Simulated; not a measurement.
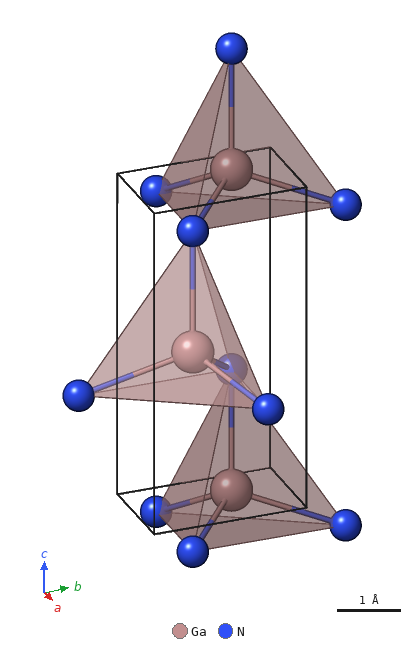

Crystal structure, polyhedral style, seen slightly off an axis. The frame is the conventional unit cell; atoms at its boundary are shown with their periodic copies. Some neighbours outside the box are added.

GaN, space group P6_3mc (No. 186), a = 3.22 Å, b = 3.22 Å, c = 5.24 Å, α = 90.00°, β = 90.00°, γ = 120.00°.

Calculation details: unnamed code, DFT PBE, scalar-relativistic, plane waves, PAW; 420 eV cutoff, a 12×12×4 sampling of the Brillouin zone, no spin polarisation.

Question: What is the electronic character?

Answer: A semiconductor at this level, with a gap of 1.71 eV on the k-mesh (the true edges may lie between mesh points, so the gap can be somewhat smaller).

Question: What is the mean of the ε∞ tensor's diagonal?

Answer: ε∞ averages 6.0.

The structure comes from a structure listed in the Materials Project. Earlier steps of the study may have refined or changed the cell and positions. It was run through an electronic-structure code as a DFT input.

The PBE phonon run behind this needed 1.7 min (wall time) on 4 threads of Arm Neoverse V1, with a peak memory of 1.2 GiB. Command: `dft run input.yaml --threads 4 --pin off --max-ram 8192MiB --backend cpu --events-out ev --progress --plain --runs-dir out`. The host was shared with other jobs. The program was a development build.
